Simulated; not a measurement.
## Run report: MoPt₂, single-point calculation

MoPt₂ (Immm, 3 atoms in the cell), computed with DFT PBE, scalar-relativistic, plane waves, PAW, no spin polarisation.

The structure derives from an entry of the Crystallography Open Database. Figures and captions count atoms from 1; the log counts them from 0 in places.

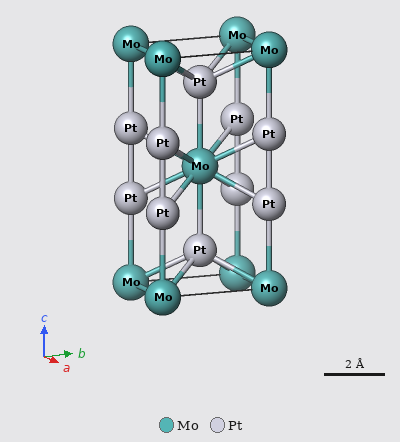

**Figure 1.** The structure as given in the input (ball-and-stick view of the cell 2 times as large as that of the calculation, set on its symmetry axes, seen slightly off an axis).

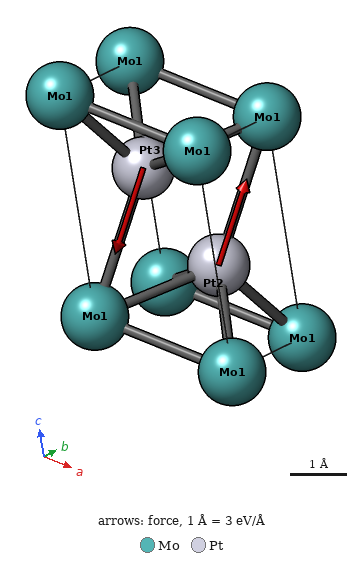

**Figure 2.** Forces on the atoms as red arrows (ball-and-stick view of the cell of the calculation, seen slightly off an axis; atoms are numbered from 1 in the order of the input). The largest act on Pt2, Pt3 (5.13 eV/Å). The geometry is not a stationary point of this energy.

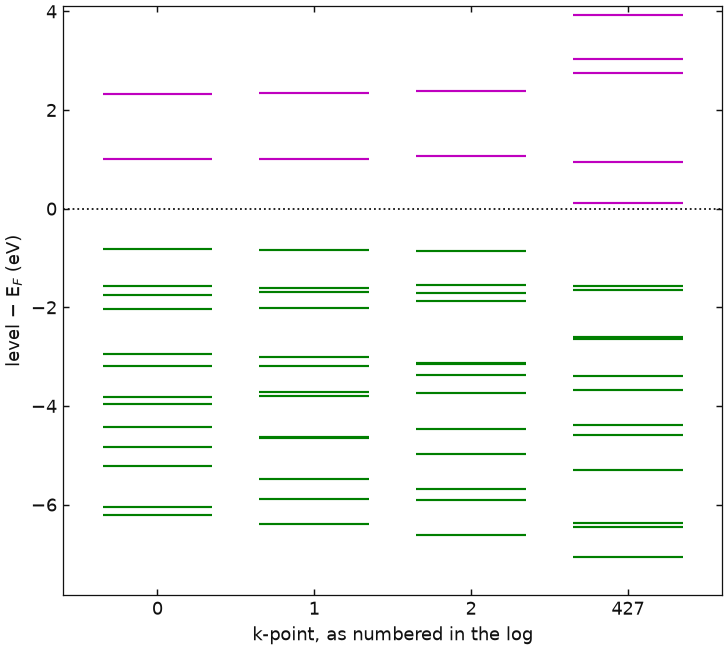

**Figure 3.** Kohn–Sham levels near the Fermi level (dotted) at the few k-points that the log prints; levels within 0.02 eV of each other stand side by side. The system is metallic on the full mesh.

The input and output of the run follow.

### The input
```yaml
crystal:
  lattice:
    - [2.748, 0.0, 0.0]
    - [0.0, 3.915, 0.0]
    - [-1.374, -1.9575, 4.119]
  atoms:
    - { symbol: Mo, position: [0.0, 0.0, 0.0] }
    - { symbol: Pt, position: [0.647, 0.647, 0.294] }
    - { symbol: Pt, position: [0.353, 0.353, 0.706] }
basis:
  ecutwfc: 420
  fft_grid_basis: typed
kpoints:
  mp_grid: { grid: [14, 14, 14] }
hamiltonian:
  xc: pbe
  pseudopotentials: { kind: paw }
scf:
  occupations: { method: gaussian, width: 0.05 }
  n_extra_bands: 6
output:
  forces: true
  stress: false
  eigenvalues: true
  bader: false
  write_density: false
  volumetric_format: npy
  band_densities:
    - { e_range: [-0.25, 0.25] }
    - { e_range: [-1.2, 0.0] }
    - { e_range: [0.0, 1.2] }
    - { e_range: [-9.95, -6.62] }
    - { e_range: [-6.62, -3.31] }
  dos:
    e_range: [-30, 8]
    de: 0.02
    method: { smearing: { sigma: 0.03, scheme: gaussian } }
    projected: { site_lists: { Mo: [Mo], Pt: [Pt] } }
checkpoint:
  read: start.run
  write: ck
  compress: false
  write_wavefunctions: false
  write_every: 100000
```

Launch command:
```bash
dft run input.yaml --threads 1 --pin off --max-ram 2560MiB --backend cpu --events-out ev --progress --plain --runs-dir out
```

### The program's output
```
scf.n_extra_bands = 6 over 25 filled bands (N_el = 50.0): the run solves 31 bands
Engine: dft, aarch64-unknown-linux-gnu
Pseudopotentials: kind: paw
Pseudopotential: Mo, paw, valence charge 14, recommended cutoff 420 eV (normal), Mo.paw
Pseudopotential: Pt, paw, valence charge 18, recommended cutoff 420 eV (normal), Pt.paw
Functional definition: PBE
  parameter kappa = 0.804
  parameter beta = 0.06672455060314922
  exchange = pbe_x(kappa = kappa, mu = beta*pi^2/3)
  correlation = pbe_c(beta = beta)
Crystal: 3 atoms, lattice volume = 44.314 Å³
Basis set: ecut = 420 eV, 851 PW (Γ), exchange–correlation on 40×54×64 points (8 copies of the dense FFT grid, shifted against one another)
Bands: 31, of which v1, the nominal top of the filled ones, is band 25 counted from 1 (24 counted from 0)
Symmetry: 8 space group operations
Space group: Immm (ITA 71), of the structure as read, at distance tolerance 3.5e-5 Å
k-points: 428 of 2744
Non-local potential: Mo, projectors of the file, l = 0: 3, l = 1: 2, l = 2: 2, l = 3: 1
Non-local potential: Pt, projectors of the file, l = 0: 3, l = 1: 2, l = 2: 2, l = 3: 1
PAW form: soft (Blöchl's): semilocal exchange-correlation on the pseudo side does not see the compensation charge
PAW one-centre angular grid: Mo, 590 points (default); XC on 64 Gauss nodes
PAW one-centre angular grid: Pt, 590 points (default); XC on 64 Gauss nodes
Initial density: read from a saved state, or passed on in memory by an earlier SCF of this step, an earlier step, the calling program or the single point that the run made first
Stability of the state it starts from, as read at its close in the unpolarized treatment: not read negative (Ritz values of 1 − χ₀K, real part plus size of imaginary part, from 1.1 to 1.4, by its mixing steps under the symmetry group of the SCF that read it)
Initial wavefunctions: pseudopotential atomic-orbital guess
Functional: x = pbe(κ = 0.804, μ = 0.2195149727645171), c = pbe(β = 0.06672455060314922)
iter 1 solved again at ethr=6.92e-8 eV; its pass at ethr=3.10e-3 eV (dr2=3.46e-5 eV) is discarded
SCF iter   1: F=—  HF=-30002.480651 eV  |F-HF|=—  |Δ(HF+E_count)|=         —  Δρ=4.38e-6  dr2=8.35e-9  ethr=6.92e-8  ⟨swp⟩=3.1  Hψ=81326  notcnv=0
eigensolver tolerance schedule: the retry pair's looser diagonalisation over-reported the residual by 4139.00 of it (diagonalisation noise at 0.10 of the residual, at the tolerance the schedule requests for it); recorded, not acted on — ethr = c·dr2/N_el stays at c = 1.0e-1
preconditioner: auto → Kerker (q_TF=auto, 2.784 Å⁻¹)  [metal: Δε(μ)=0.008 eV  Ē_g=7.507 eV  σ=0.050 eV  W_gap=0.09  n_scr=10 (ndim 8)  ℏωp=28.4 eV  f_vac=0.000  D(μ)=1.53/eV (n_scr^D=10)]
SCF iter   2: F=-30002.480650 eV  HF=-30002.480650 eV  |F-HF|=1.42e-9  |Δ(HF+E_count)|=   4.01e-8  Δρ=3.05e-6  dr2=4.40e-9  ethr=1.67e-11  ⟨swp⟩=5.9  Hψ=49296  notcnv=0
SCF 1 converged in 2 iterations: F = -30002.480650 eV  dr2 = 4.40e-9
  greatest PAW one-centre occupation: 1.000 electrons in one spin orbital (limit 2), on the Pt atom at site 2 (counted from 0), in its partial waves of l = 0
NSCF: frozen V_eff on 10 k-points
SCF converged after 2 iterations
Free energy (F): -30002.480650 eV
Harris-Foulkes:  -30002.480650 eV  (|F-HF|=1.42e-9)
Internal energy: -30002.478741 eV  (E = F + TS)
E sigma→0 (E₀):  -30002.479696 eV
Entropy (-TS):   -0.001910 eV (-0.637 meV/atom)
Fermi energy:    23.814896 eV
--- Per-component energies (eV) ---
  E_band       = -285.431831
  E_kinetic    = 1724.256526
  E_local      = -3764.614405  (includes V_loc(G=0)·N_el)
  E_nonlocal   = 540.033914
  E_hartree    = 1388.483645
  E_xc         = -711.013657
  E_vxc        = -840.036492  (∫ρ·V_xc dr)
  E_paw        = -22109.497343  (= ΣΔE_a)
  E_vpaw       = -722.038858  (= ΣTr[D̂ρ^β])
  E_aug_tail   = 0.000417  (compensation charges beyond the density's cutoff)
  E_ewald      = -7070.127838
  E_smearing   = -0.001910  (= −TS)
  E_closure    = 0.000000  (closes the sum)
  Σ components = -30002.480650   (vs F -30002.480650, Δ=0.00e0)
--- Forces (eV/Å), atoms counted from 1 ---
  atom   1  Mo    -0.00000000     0.00000000     0.00000000
  atom   2  Pt     0.00000000     0.00000000     5.12544314
  atom   3  Pt     0.00000000    -0.00000000    -5.12544314
  max |Σ_I F_I| component: 1.26e-29 eV/Å
--- Band table (eV; the first three rows and the last of 428) ---
  k-point 0: bands = ["-75.2190", "-75.1731", "-37.6368", "-29.7992", "-29.4689", "-29.4246", "-29.2349", "-29.2245", "-29.2235", "-11.7706", "-11.7296", "-11.2144", "13.8866", "17.5967", "17.7682", "18.5873", "18.9920", "19.3872", "19.8487", "20.0000", "20.6343", "20.8629", "21.7746", "22.0691", "22.2476", "22.9885", "24.8165", "26.1385", "28.9540", "29.9813", "32.3642"]
  k-point 1: bands = ["-75.2186", "-75.1735", "-37.6369", "-29.7961", "-29.4750", "-29.4185", "-29.2409", "-29.2266", "-29.2184", "-11.7704", "-11.7301", "-11.2144", "13.9502", "17.4238", "17.9375", "18.3289", "19.1558", "19.1791", "20.0214", "20.1009", "20.6249", "20.8091", "21.8046", "22.1299", "22.2083", "22.9809", "24.8290", "26.1556", "28.7916", "30.1186", "31.8130"]
  k-point 2: bands = ["-75.2176", "-75.1746", "-37.6371", "-29.7871", "-29.4875", "-29.4059", "-29.2498", "-29.2354", "-29.2095", "-11.7701", "-11.7315", "-11.2142", "14.1376", "17.2000", "17.9162", "18.1349", "18.8328", "19.3563", "20.0849", "20.4426", "20.6602", "20.6843", "21.9431", "22.0956", "22.2671", "22.9608", "24.8747", "26.2023", "28.3032", "30.5647", "30.7996"]
  k-point 427: bands = ["-75.2015", "-75.1653", "-37.5302", "-29.7374", "-29.5495", "-29.5087", "-29.4179", "-29.3802", "-29.2360", "-12.1013", "-11.6874", "-11.6295", "16.7528", "17.3681", "17.4445", "18.5164", "19.2239", "19.4291", "20.1400", "20.4190", "21.1697", "21.2219", "22.1589", "22.2392", "23.9210", "24.7548", "26.5585", "26.8571", "27.7323", "29.6259", "30.2677"]
--- Band densities, each state counted as filled ---
  window                                       electrons  max residual (eV)  cut levels
  e_range: [-0.25, 0.25]                        0.862974             3.6e-4           0
  e_range: [-1.2, 0]                            2.712828             3.0e-6           0
  e_range: [0, 1.2]                             2.634840             4.8e-4           0
  e_range: [-9.95, -6.62]                       3.185860             2.3e-6           0
  e_range: [-6.62, -3.31]                      12.724490             2.3e-6           0
```

### Results in brief

| quantity | value |
| --- | --- |
| outcome | converged |
| space group (tolerance 0.01 Å) | Immm (71) |
| electrons treated | 50 |
| free energy | −30002.4807 eV |
| Fermi energy | 23.815 eV |
| gap on the k-point mesh | none (metallic) |
| largest force (length of the vector) | 5.125 eV/Å |
| hardware | 1 thread of Arm Neoverse N1, 98 GiB of memory available, shared host |
| wall time | 41 s |
| peak memory | 0.62 GiB |

Spin–orbit coupling is left out, which matters for Pt.
